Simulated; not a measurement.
# An extra electron or hole in a frame of liquid LiBr from 930 K (136 atoms): runs compared

Does an extra electron or hole in a frame of liquid LiBr from 930 K (136 atoms) stay spread out, or do the atoms trap it?

Computed with an electronic-structure code: Kohn-Sham DFT, RPBE, PAW (set soft_2), plane waves.

## (1) The cell as built

The cell holds 136 atoms: 68 Li and 68 Br. Cell: a = 15.857 Å, b = 15.857 Å, c = 15.857 Å, α = 90.0°, β = 90.0°, γ = 90.0°. 136 atoms (68 Li, 68 Br) placed at random at 2.46 g/cm³, melted at 1800 K for 10 ps at fixed volume with the Lennard-Jones and Coulomb ion parameters for SPC/E (Joung and Cheatham, J. Phys. Chem. B 112, 9020 (2008)), full charges. Snapshot at the end of a hold of 20 ps at 930 K and fixed volume. The density is the measured one of the melt at 930 K (2.4594 g/cm³).

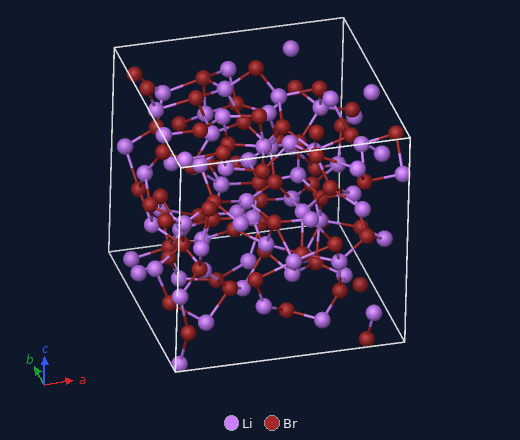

The cell as built. Bonds to atoms that aren't drawn are left out. Some periodic images of atoms are drawn too.

What the set-up can't give: The starting topology of bonds comes from the classical model, and needn't be the one that DFT or experiment would give. The ion parameters were fitted for water, not for melts, so the starting structure of this cell may lie well off the real melt's. The Brillouin zone is sampled at Γ only, in a cell whose shortest periodic width is 16 Å. The liquid is relaxed first, so the results are those of a frozen frame at zero temperature.

## (2) The reference run

The reference is a single point at the end of the relaxation.

The charged cells start from the geometry of this run, on a uniform background, with spin and a narrow Fermi–Dirac smearing.

Its input, with most atom lines left out:

```yaml
crystal:
  lattice:
    - [15.8571, 0.0, 0.0]
    - [0.0, 15.8571, 0.0]
    - [0.0, 0.0, 15.8571]
  atoms:
    - { symbol: Li, position: [0.55252, 0.82402, 0.44959] }
    - { symbol: Li, position: [0.82201, 0.19224, 0.63566] }
    - { symbol: Li, position: [0.0215, 0.56677, 0.12179] }
    - { symbol: Li, position: [0.02061, 0.03232, 0.31311] }
    - { symbol: Li, position: [0.34364, 0.15918, 0.6253] }
    - { symbol: Li, position: [0.40187, 0.74669, 0.86509] }
    - { symbol: Li, position: [0.17502, 0.93633, 0.80615] }
    [... atom lines 8 to 136 left out ...]
kpoints:
  mp_grid: { grid: [1, 1, 1] }
hamiltonian:
  xc: rpbe
scf:
  occupations: { method: fermi_dirac, width: 0.025 }
output:
  forces: true
  stress: true
  populations: true
  dos:
    method: { smearing: { sigma: 0.1 } }
    de: 0.1
    projected: { site_lists: { Br: [Br], Li: [Li] } }
  eigenvalues: true
  write_density: true
  write_potential: true
  volumetric_format: npy
  elf: true
```

```
free energy per atom   : -1498.9651 eV/atom
r.m.s. force component : 0.00466 eV/Å
pressure               : 0.2046 GPa
```

Filled and empty levels are parted by 4.32 eV (at Γ alone); a semilocal functional tends to put such gaps too low. In a disordered cell it changes from sample to sample and from frame to frame.

## (3) The runs

Each row is one run, on 4 threads of Intel Xeon Platinum 8559C (Emerald Rapids), shared host. The free energy is the program's total, comparable only between runs with the same functional, potentials and atoms; between charge states it hangs on the program's zero of potential.

| run | atoms | outcome | ionic steps, all passes | free energy (eV) | time | host memory (GiB) |
| --- | --- | --- | --- | --- | --- | --- |
| Single point at the start | 136 | converged | - | -203848.729 | 29 s | 4.7 |
| Relaxation | 136 | converged | 33 | -203859.259 | 8.6 min | 4.7 |
| Single point at the relaxed geometry | 136 | converged | - | -203859.259 | 46 s | 4.8 |
| An extra electron, atoms held | 136 | converged | - | -203855.084 | 2.3 min | 8.4 |
| An extra electron, atoms relaxed | 136 | converged | 2 | -203855.084 | 1.9 min | 8.2 |
| An extra electron, levels at the relaxed geometry | 136 | converged | - | -203855.084 | 2.1 min | 8.4 |
| Neutral at the geometry of the electron | 136 | converged | - | -203859.259 | 35 s | 4.8 |
| An extra hole, atoms held | 136 | converged | - | -203858.929 | 3.3 min | 8.6 |
| An extra hole, atoms relaxed | 136 | converged | 7 | -203859.094 | 7.8 min | 8.4 |
| An extra hole, levels at the relaxed geometry | 136 | converged | - | -203859.094 | 2.3 min | 8.6 |
| Neutral at the geometry of the hole | 136 | converged | - | -203858.985 | 35 s | 4.8 |

In some runs the program notes that the exchange-correlation potential is rough where the density is thin and starting moments were not kept.

A closer look about Br88, which holds the most spin of the extra hole after relaxation: 8 atoms, nearest first, numbered in the order of the input, with positions taken from that point.

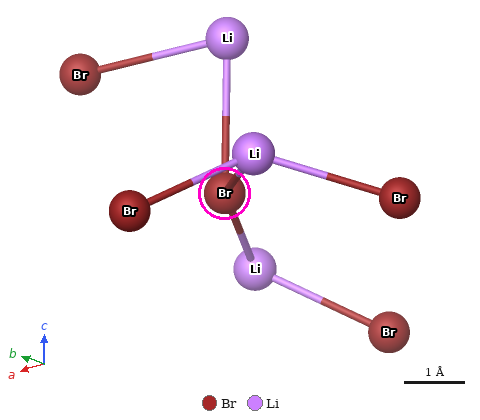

The atoms of the table, within 3.9 Å (arrows a, b, c point along x, y, z); some may hide others; the central atom is ringed.

| atom | x | y | z | distance (Å) | Löwdin charge (e) | moment (μB) |
| --- | --- | --- | --- | --- | --- | --- |
| Br88 | 0.00 | 0.00 | 0.00 | 0.00 | -0.42 | 0.19 |
| Li24 | 1.29 | -2.14 | -0.51 | 2.55 | 0.64 | 0.00 |
| Li48 | -2.07 | 1.52 | -0.16 | 2.58 | 0.66 | 0.00 |
| Li32 | -0.50 | 0.48 | 2.52 | 2.62 | 0.65 | 0.00 |
| Br133 | 2.05 | 1.38 | 2.25 | 3.34 | -0.47 | 0.14 |
| Br104 | -0.98 | 3.41 | -1.41 | 3.82 | -0.59 | 0.01 |
| Br102 | -3.75 | -0.30 | -0.89 | 3.86 | -0.58 | 0.01 |
| Br101 | -0.56 | -3.46 | -1.74 | 3.91 | -0.58 | 0.02 |

## (4) Energies and spread of the extra charge

Energies are differences within one cell and functional; the shift is the gain plus the neutral cell's energy at the new geometry, that is how much cheaper the vertical process becomes there. The spread is the participation number of the site moments (1/Σw², over the spin inside atomic spheres), with the atom that holds the largest share and the spin that the spheres hold in all.

| carrier | charged less neutral, atoms held (eV) | gain on relaxing (eV) | neutral cell at that geometry, less the reference (eV) | shift of the vertical energy (eV) | spread, atoms held | spread, relaxed |
| --- | --- | --- | --- | --- | --- | --- |
| electron | 4.175 | 0.000 | 0.000 | 0.000 | - | - |
| hole | 0.330 | 0.164 | 0.274 | 0.439 | 22; Br70 12 % of 0.65 μB | 7; Br88 27 % of 0.69 μB |

## (5) Outcome

The extra electron gains 0 eV as the atoms relax: so small a gain shows no trapping at this level. The cell with the electron keeps a moment of only 0.00 μB where one unpaired electron should give 1 μB: the carrier is shared between both spins, which can hide trapping. The extra hole gains 0.16 eV as the atoms relax, and its spin goes from about 22 to 7 atoms: a partial localisation as the atoms move, with the largest share on Br88. The Br88–Li48 distance goes from 2.45 to 2.58 Å. The hole is shared among 3 partly filled levels, as near-degenerate levels under the smearing give, and as self-interaction favours. Adding the two vertical energies gives 4.51 eV, against a gap of 4.32 eV in the neutral cell. The zero of the potential cancels in this sum; the excess isn't taken apart here: charging of a small cell, filling of bands on a coarse mesh and the attraction to the background can all enter.

Caveats: Single energies of charged cells hang on the program's zero of potential. In the spin-polarised runs the search for a state of lower energy was switched off. No distortion was seeded, so a trapped state behind a barrier can't be found. Local and semilocal functionals favour spread-out charges, so trapping can be missed. Charged cells carry a uniform background, with no correction for images.

The DFT runs together took 31 min of wall time.

[Logs are printed without paths, hosts, clocks, repeated set-up lines and the standing remarks that a program may print on its own settings, such as how far it seeks lower states.]

[Hosts, paths, dates, database ids (printed as entryN), source tags and the programs' standing remarks are cut or masked in the printed files.]
